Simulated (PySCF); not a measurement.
## C5HN3: single-point calculation

- system: C5HN3
- method: CAM-B3LYP/6-31G*, RKS (PySCF 2.14.0)

The geometry comes from this level: GFN2-xTB.

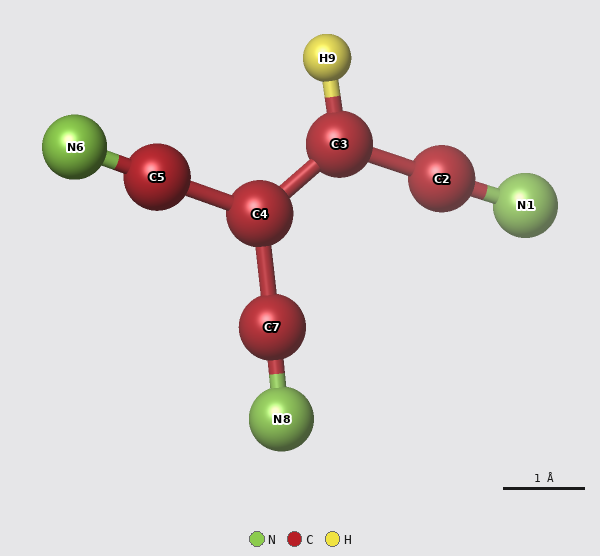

*The structure (ball-and-stick view, seen at an oblique angle; atoms are numbered from 1 in the order of the input).*

Input (input.py):
```python
from pyscf import gto, dft

molecule = gto.Mole()
molecule.atom = '''
N      1.573350    -2.244400     1.168220
C      1.279390    -1.228430     0.726260
C      0.940960     0.023840     0.184490
C     -0.318270     0.334860    -0.192920
C     -0.638250     1.604890    -0.737370
N     -0.890530     2.631650    -1.174970
C     -1.403280    -0.572750    -0.074080
N     -2.288870    -1.290940     0.019000
H      1.745490     0.741280     0.081370
'''
molecule.charge = 0
molecule.max_memory = 1860
molecule.verbose = 4
molecule.basis = '6-31g*'
molecule.build()

mf = dft.RKS(molecule)
mf.xc = 'cam-b3lyp'
mf.grids.level = 5
mf.conv_tol = 1e-10
mf.kernel()
if not mf.converged:
    mf = mf.newton().run(mf.mo_coeff, mf.mo_occ)

e_tot = mf.e_tot
print('E(%s) = %.9f' % ('CAM-B3LYP', e_tot))
```

Machine: 1 thread of Intel Xeon @ 2.70GHz, 189 GiB of memory available, shared host.

Launched with:
```bash
OMP_NUM_THREADS=1 python input.py
```

The program's output:
```
PySCF version 2.14.0

[INPUT] num. atoms = 9
[INPUT] num. electrons = 52
[INPUT] charge = 0
[INPUT] spin (= nelec alpha-beta = 2S) = 0
[INPUT] symmetry False subgroup None
[INPUT] Mole.unit = angstrom
[INPUT] Symbol           X                Y                Z      unit          X                Y                Z       unit  Magmom
[INPUT]  1 N      1.573350000000  -2.244400000000   1.168220000000 AA    2.973200598084  -4.241301313974   2.207615853239 Bohr   0.0
[INPUT]  2 C      1.279390000000  -1.228430000000   0.726260000000 AA    2.417696706507  -2.321396263199   1.372432495227 Bohr   0.0
[INPUT]  3 C      0.940960000000   0.023840000000   0.184490000000 AA    1.778156694171   0.045051070810   0.348635572721 Bohr   0.0
[INPUT]  4 C     -0.318270000000   0.334860000000  -0.192920000000 AA   -0.601443133665   0.632793690072  -0.364565963951 Bohr   0.0
[INPUT]  5 C     -0.638250000000   1.604890000000  -0.737370000000 AA   -1.206117699004   3.032802560053  -1.393427352471 Bohr   0.0
[INPUT]  6 N     -0.890530000000   2.631650000000  -1.174970000000 AA   -1.682857805709   4.973097755712  -2.220371504580 Bohr   0.0
[INPUT]  7 C     -1.403280000000  -0.572750000000  -0.074080000000 AA   -2.651814876080  -1.082340637845  -0.139990911308 Bohr   0.0
[INPUT]  8 N     -2.288870000000  -1.290940000000   0.019000000000 AA   -4.325337434733  -2.439523043246   0.035904796367 Bohr   0.0
[INPUT]  9 H      1.745490000000   0.741280000000   0.081370000000 AA    3.298498053167   1.400816181618   0.153767014756 Bohr   0.0

nuclear repulsion = 263.374332790433
number of shells = 50
number of NR pGTOs = 220
number of NR cGTOs = 114
basis = 6-31g*
ecp = {}

******** <class 'pyscf.dft.rks.RKS'> ********
method = RKS
initial guess = minao
damping factor = 0
level_shift factor = 0
DIIS = <class 'pyscf.scf.diis.CDIIS'>
diis_start_cycle = 1
diis_space = 8
diis_damp = 0
SCF conv_tol = 1e-10
SCF conv_tol_grad = None
SCF max_cycles = 50
direct_scf = True
direct_scf_tol = 1e-13
XC library pyscf.dft.libxc version 7.0.0
    S. Lehtola, C. Steigemann, M. J.T. Oliveira, and M. A.L. Marques.,  SoftwareX 7, 1–5 (2018)
XC functionals = cam-b3lyp
    T. Yanai, D. P. Tew, and N. C. Handy.,  Chem. Phys. Lett. 393, 51 (2004)
radial grids:
    Treutler-Ahlrichs [JCP 102, 346 (1995); DOI:10.1063/1.469408] (M4) radial grids

becke partition: Becke, JCP 88, 2547 (1988); DOI:10.1063/1.454033
pruning grids: <function nwchem_prune>
grids dens level: 5
symmetrized grids: False
atomic radii adjust function: <function treutler_atomic_radii_adjust>
small_rho_cutoff = 0
Set gradient conv threshold to 1e-05
Initial guess from minao.
tot grids = 364776
init E= -356.550956901477
  HOMO = -0.303322701050213  LUMO = -0.134989746965431  gap/eV = 4.58057
cycle= 1 E= -354.903768166169  delta_E= 1.65  |g|= 0.863  |ddm|= 4.02
  HOMO = -0.36971596944655  LUMO = -0.1864481254173  gap/eV = 4.98697
cycle= 2 E= -354.327223008803  delta_E= 0.577  |g|= 1.85  |ddm|= 2.56
  HOMO = -0.37958021618504  LUMO = -0.114116160151719  gap/eV = 7.22364
cycle= 3 E= -355.100500795408  delta_E= -0.773  |g|= 0.0665  |ddm|= 1.73
  HOMO = -0.376416333092734  LUMO = -0.101259433235501  gap/eV = 7.48740
cycle= 4 E= -355.101564595302  delta_E= -0.00106  |g|= 0.0256  |ddm|= 0.135
  HOMO = -0.377153443391274  LUMO = -0.101876317371985  gap/eV = 7.49067
cycle= 5 E= -355.101659160281  delta_E= -9.46e-05  |g|= 0.0159  |ddm|= 0.0335
  HOMO = -0.377472270030253  LUMO = -0.101981366635795  gap/eV = 7.49649
cycle= 6 E= -355.10171457652  delta_E= -5.54e-05  |g|= 0.00226  |ddm|= 0.0151
  HOMO = -0.377322456720911  LUMO = -0.101753461300116  gap/eV = 7.49861
cycle= 7 E= -355.101715911467  delta_E= -1.33e-06  |g|= 0.00111  |ddm|= 0.0037
  HOMO = -0.377359546033356  LUMO = -0.101778959464497  gap/eV = 7.49893
cycle= 8 E= -355.101716169626  delta_E= -2.58e-07  |g|= 0.000448  |ddm|= 0.00129
  HOMO = -0.377381066575833  LUMO = -0.101791960465751  gap/eV = 7.49916
cycle= 9 E= -355.10171621542  delta_E= -4.58e-08  |g|= 0.000105  |ddm|= 0.000495
  HOMO = -0.37738589110364  LUMO = -0.101785808890175  gap/eV = 7.49946
cycle= 10 E= -355.101716219029  delta_E= -3.61e-09  |g|= 3.95e-05  |ddm|= 0.000151
  HOMO = -0.377387323780552  LUMO = -0.10178593461287  gap/eV = 7.49950
cycle= 11 E= -355.101716219524  delta_E= -4.95e-10  |g|= 1.38e-05  |ddm|= 6.33e-05
  HOMO = -0.377387621163914  LUMO = -0.101785489131939  gap/eV = 7.49952
cycle= 12 E= -355.101716219598  delta_E= -7.45e-11  |g|= 5.35e-06  |ddm|= 2.19e-05
  HOMO = -0.377387779341191  LUMO = -0.101785330335677  gap/eV = 7.49952
```

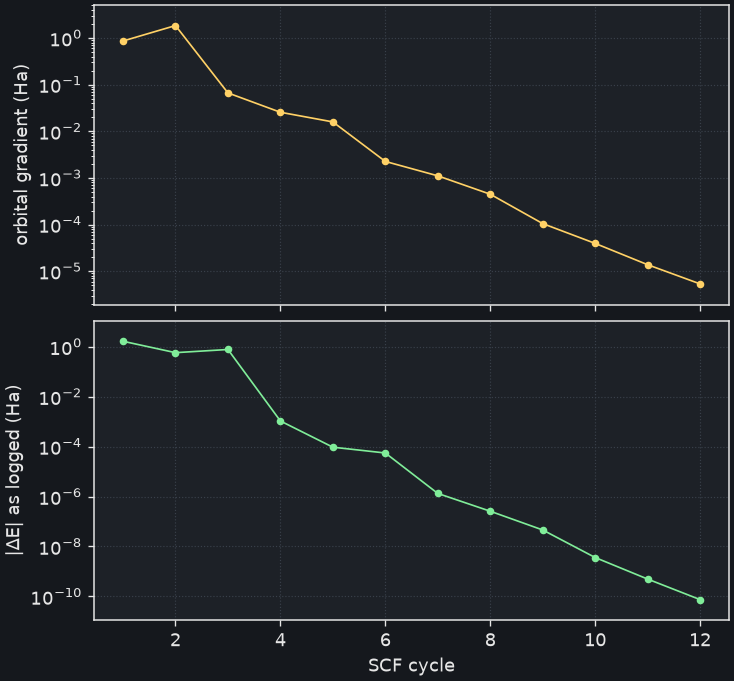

*Convergence of the self-consistent field: orbital gradient and size of the energy change against the SCF cycle.*

The residual comes down, with one marked jump up, by a factor of about 2, at step 2.

```
Extra cycle  E= -355.101716219595  delta_E= 3.07e-12  |g|= 7.7e-06  |ddm|= 1.2e-05
converged SCF energy = -355.101716219595
E(CAM-B3LYP) = -355.101716220
```

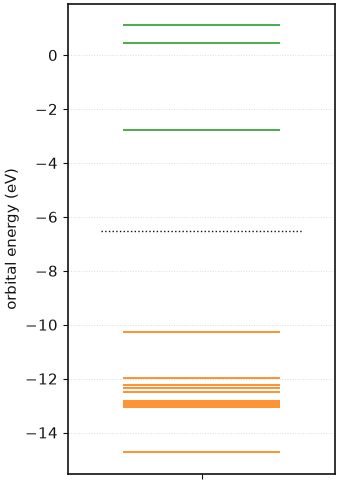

*Orbital energies near the frontier; the dotted line parts filled from empty levels, and levels within 0.02 eV of each other stand side by side.*

Highest filled −10.27 eV, lowest empty −2.77 eV, 7.50 eV apart.

Results in brief:

| quantity | value |
| --- | --- |
| outcome | converged |
| total energy | −355.101716 hartree |
| basis functions | 114 |
| HOMO | −10.27 eV |
| LUMO | −2.77 eV |
| dipole moment | 3.04 D |
| wall time | 74 s |
| peak memory | 0.63 GiB |
